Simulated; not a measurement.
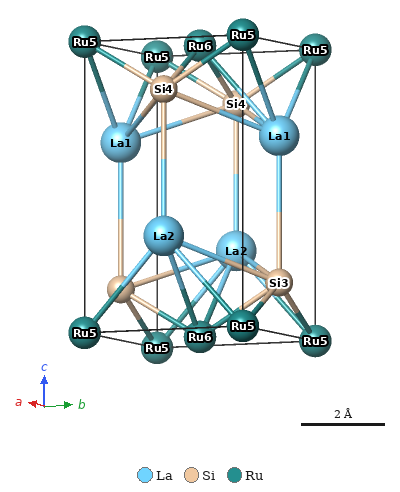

The structure (ball-and-stick view of the cell of the calculation, seen at an oblique angle; atoms are numbered from 1 in the order of the input).

LaRuSi: single-point calculation

System: LaRuSi (6 atoms in the cell).
Method: DFT PBE, scalar-relativistic, plane waves, PAW, no spin polarisation.

The structure derives from an entry of the Crystallography Open Database. Figures and captions count atoms from 1; the log counts them from 0 in places.

### Input file
```yaml
crystal:
  lattice:
    - [4.211000183, 0.0, 0.0]
    - [0.0, 4.211000183, 0.0]
    - [0.0, 0.0, 7.0780003075]
  atoms:
    - { symbol: La, position: [0.5, 0.0, 0.679] }
    - { symbol: La, position: [0.0, 0.5, 0.321] }
    - { symbol: Si, position: [0.5, 0.0, 0.175] }
    - { symbol: Si, position: [0.0, 0.5, 0.825] }
    - { symbol: Ru, position: [0.0, 0.0, 0.0] }
    - { symbol: Ru, position: [0.5, 0.5, 0.0] }
basis:
  ecutwfc: 420
  ecutrho_ratio: 4
kpoints:
  mp_grid: { grid: [6, 6, 4] }
hamiltonian:
  xc: pbe
scf:
  occupations: { method: gaussian, width: 0.05 }
output:
  forces: true
  stress: true
  eigenvalues: true
```

Machine: 8 threads of Arm Neoverse V2, 24 GiB of memory available, shared host.

Run as:
```bash
dft run input.yaml --threads 8 --pin off --max-ram 12288MiB --backend cpu --events-out ev --progress --plain --runs-dir out
```

### Log
```
Engine: dft, aarch64-unknown-linux-gnu
Pseudopotentials: kind: paw
Pseudopotential: La, paw, valence charge 11, recommended cutoff 420 eV (normal), La.paw
Pseudopotential: Si, paw, valence charge 4, recommended cutoff 420 eV (normal), Si.paw
Pseudopotential: Ru, paw, valence charge 16, recommended cutoff 420 eV (normal), Ru.paw
Functional definition: PBE
  parameter kappa = 0.804
  parameter beta = 0.06672455060314922
  exchange = pbe_x(kappa = kappa, mu = beta*pi^2/3)
  correlation = pbe_c(beta = beta)
Crystal: 6 atoms, lattice volume = 125.511 Å³
Basis set: ecut = 420 eV, 2435 PW (Γ), exchange–correlation on 60×60×96 points (8 copies of the dense FFT grid, shifted against one another)
Bands: 38, of which v1, the nominal top of the filled ones, is band 31 counted from 1 (30 counted from 0)
Symmetry: 16 space group operations
Space group: P4/nmm (ITA 129), of the structure as read, at distance tolerance 5.0e-5 Å
k-points: 30 of 144
Non-local potential: La, projectors of the file, l = 0: 3, l = 1: 2, l = 2: 2, l = 3: 3
Non-local potential: Si, projectors of the file, l = 0: 2, l = 1: 2, l = 2: 2
Non-local potential: Ru, projectors of the file, l = 0: 3, l = 1: 2, l = 2: 2, l = 3: 1
PAW form: soft (Blöchl's): semilocal exchange-correlation on the pseudo side does not see the compensation charge
PAW one-centre angular grid: La, 590 points (default); XC on 64 Gauss nodes
PAW one-centre angular grid: Si, 110 points (default); XC on 64 Gauss nodes
PAW one-centre angular grid: Ru, 590 points (default); XC on 64 Gauss nodes
Initial density: superposition of atomic densities (neutral atoms: chi_scale 0, normalization atom), corrected by the library's trained network
Initial wavefunctions: pseudopotential atomic-orbital guess
Functional: x = pbe(κ = 0.804, μ = 0.2195149727645171), c = pbe(β = 0.06672455060314922)
SCF iter   1: F=—  HF=-25533.825801 eV  |F-HF|=—  |Δ(HF+E_count)|=         —  Δρ=2.53e-3  dr2=9.23e-3  ethr=1.77e-3  ⟨swp⟩=6.2  Hψ=4623  notcnv=0
preconditioner: auto → Kerker (q_TF=auto, 2.426 Å⁻¹)  [metal: Δε(μ)=0.024 eV  Ē_g=8.174 eV  σ=0.050 eV  W_gap=0.26  n_scr=36 (ndim 8)  ℏωp=21.5 eV  f_vac=0.000  D(μ)=6.11/eV (n_scr^D=46)]
SCF iter   2: F=—  HF=-25533.828003 eV  |F-HF|=—  |Δ(HF+E_count)|=   2.20e-3  Δρ=1.44e-3  dr2=2.10e-3  ethr=1.49e-5  ⟨swp⟩=2.0  Hψ=2292  notcnv=0  defer=24
SCF iter   3: F=—  HF=-25533.828276 eV  |F-HF|=—  |Δ(HF+E_count)|=   2.73e-4  Δρ=3.45e-4  dr2=2.84e-4  ethr=3.39e-6  ⟨swp⟩=2.8  Hψ=1698  notcnv=0  defer=24
SCF iter   4: F=—  HF=-25533.828267 eV  |F-HF|=—  |Δ(HF+E_count)|=   8.27e-6  Δρ=1.29e-4  dr2=5.11e-5  ethr=4.58e-7  ⟨swp⟩=1.7  Hψ=1134  notcnv=0  defer=24
SCF iter   5: F=—  HF=-25533.828297 eV  |F-HF|=—  |Δ(HF+E_count)|=   3.00e-5  Δρ=3.41e-5  dr2=5.84e-6  ethr=8.24e-8  ⟨swp⟩=2.5  Hψ=1698  notcnv=0  defer=24
SCF iter   6: F=—  HF=-25533.828297 eV  |F-HF|=—  |Δ(HF+E_count)|=   4.02e-7  Δρ=1.35e-5  dr2=8.40e-7  ethr=9.42e-9  ⟨swp⟩=1.5  Hψ=1199  notcnv=0  defer=24
SCF iter   7: F=—  HF=-25533.828297 eV  |F-HF|=—  |Δ(HF+E_count)|=   1.00e-7  Δρ=4.39e-6  dr2=1.08e-7  ethr=1.36e-9  ⟨swp⟩=2.4  Hψ=1665  notcnv=0  defer=24
SCF iter   8: F=-25533.828297 eV  HF=-25533.828297 eV  |F-HF|=4.91e-9  |Δ(HF+E_count)|=   9.35e-9  Δρ=1.25e-6  dr2=6.44e-9  ethr=1.61e-10  ⟨swp⟩=12.1  Hψ=4935  notcnv=0
SCF 1 converged in 8 iterations: F = -25533.828297 eV  dr2 = 6.44e-9
  greatest PAW one-centre occupation: 0.998 electrons in one spin orbital (limit 2), on the Ru atom at site 5 (counted from 0), in its partial waves of l = 0
```

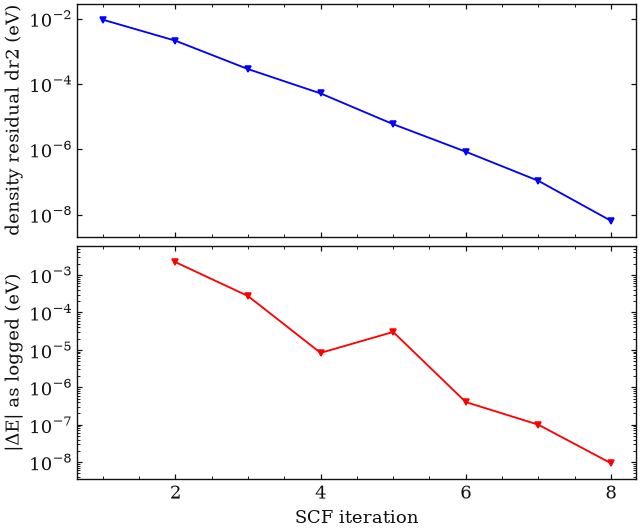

Convergence of the self-consistent field: density residual dr2 and size of the energy change against the SCF iteration. The residual falls at every step.

```
SCF converged after 8 iterations
Free energy (F): -25533.828297 eV
Harris-Foulkes:  -25533.828297 eV  (|F-HF|=4.91e-9)
Internal energy: -25533.820612 eV  (E = F + TS)
E sigma→0 (E₀):  -25533.824454 eV
Entropy (-TS):   -0.007685 eV (-1.281 meV/atom)
Fermi energy:    13.639682 eV
--- Per-component energies (eV) ---
  E_band       = -356.632840
  E_kinetic    = 1505.797284
  E_local      = -6152.288473  (includes V_loc(G=0)·N_el)
  E_nonlocal   = 929.963740
  E_hartree    = 2405.261045
  E_xc         = -774.904871
  E_vxc        = -873.414263  (∫ρ·V_xc dr)
  E_paw        = -18781.073063  (= ΣΔE_a)
  E_vpaw       = -577.215643  (= ΣTr[D̂ρ^β])
  E_aug_tail   = -0.000329  (compensation charges beyond the density's cutoff)
  E_ewald      = -4666.575944
  E_smearing   = -0.007685  (= −TS)
  E_closure    = 0.000000  (closes the sum)
  Σ components = -25533.828297   (vs F -25533.828297, Δ=0.00e0)
--- Forces (eV/Å), atoms counted from 1 ---
  atom   1  La     0.00000000     0.00000000     0.06697885
  atom   2  La     0.00000000     0.00000000    -0.06697885
  atom   3  Si     0.00000000     0.00000000    -0.41817086
  atom   4  Si     0.00000000     0.00000000     0.41817086
  atom   5  Ru     0.00000000     0.00000000     0.00000000
  atom   6  Ru     0.00000000     0.00000000     0.00000000
  max |Σ_I F_I| component: 5.55e-17 eV/Å
--- Stress (GPa, compression-positive) ---
        2.660358       0.000000       0.000000
        0.000000       2.660358       0.000000
        0.000000       0.000000       0.550439
  P = ⅓ Tr σ = 1.9571 GPa (19.571 kbar)
--- Band table (eV; the first three rows and the last of 30) ---
  k-point 0: bands = ["-58.4038", "-58.3709", "-28.5733", "-28.5733", "-28.3837", "-28.3837", "-28.3769", "-28.3287", "-18.6059", "-18.5142", "-2.6481", "-2.3834", "-2.3834", "-2.2141", "-2.1706", "-2.1706", "4.6788", "5.7171", "9.1554", "9.9298", "9.9298", "10.0510", "10.1147", "11.1947", "11.7950", "11.7950", "13.3970", "13.3970", "13.5426", "13.6147", "14.0937", "14.2423", "14.5357", "14.9967", "15.4834", "15.4834", "15.7238", "15.7238"]
  k-point 1: bands = ["-58.4038", "-58.3709", "-28.5733", "-28.5733", "-28.3837", "-28.3837", "-28.3769", "-28.3287", "-18.6024", "-18.5176", "-2.6124", "-2.3906", "-2.3906", "-2.2642", "-2.1630", "-2.1630", "4.8272", "5.7302", "9.0497", "9.7011", "9.9342", "9.9342", "10.0522", "11.3224", "11.7709", "11.7709", "13.2973", "13.3844", "13.4664", "13.4664", "13.6241", "14.6792", "14.9967", "15.3142", "15.3924", "15.3924", "15.7864", "15.7864"]
  k-point 2: bands = ["-58.4038", "-58.3709", "-28.5734", "-28.5734", "-28.3837", "-28.3837", "-28.3769", "-28.3287", "-18.5987", "-18.5214", "-2.5628", "-2.3973", "-2.3973", "-2.3281", "-2.1558", "-2.1558", "5.0050", "5.7205", "9.0139", "9.2621", "9.9389", "9.9389", "10.0535", "11.4984", "11.7443", "11.7443", "12.8197", "13.2649", "13.5609", "13.5609", "13.6213", "14.9967", "15.0665", "15.2163", "15.2163", "15.7658", "15.9220", "15.9229"]
  k-point 29: bands = ["-58.3872", "-58.3872", "-28.6012", "-28.6012", "-28.3644", "-28.3644", "-28.3511", "-28.3511", "-18.5242", "-18.5242", "-2.7062", "-2.7062", "-2.4067", "-2.4067", "-2.3497", "-2.3497", "5.9902", "5.9902", "8.9903", "8.9903", "11.3273", "11.3273", "11.4813", "11.4813", "11.6488", "11.6488", "12.2753", "12.2753", "12.9082", "12.9082", "13.1079", "13.1079", "14.7234", "14.7234", "15.4918", "15.4918", "15.9622", "15.9622"]
```

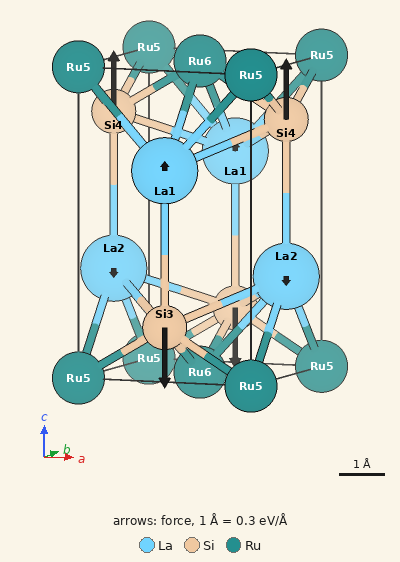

Forces on the atoms as black arrows (ball-and-stick view of the cell of the calculation, seen slightly off an axis; atoms are numbered from 1 in the order of the input). The largest act on Si3, Si4 (0.42 eV/Å). The geometry is not a stationary point of this energy.

### Key numbers

```csv
quantity,value
outcome,converged
space group (tolerance 0.01 Å),P4/nmm (129)
electrons treated,62
free energy,−25533.8283 eV
Fermi energy,13.640 eV
gap on the k-point mesh,none (metallic)
pressure,1.96 GPa
largest force (length of the vector),0.418 eV/Å
wall time,1.6 s (CPU time 11 s)
peak memory,0.62 GiB
```
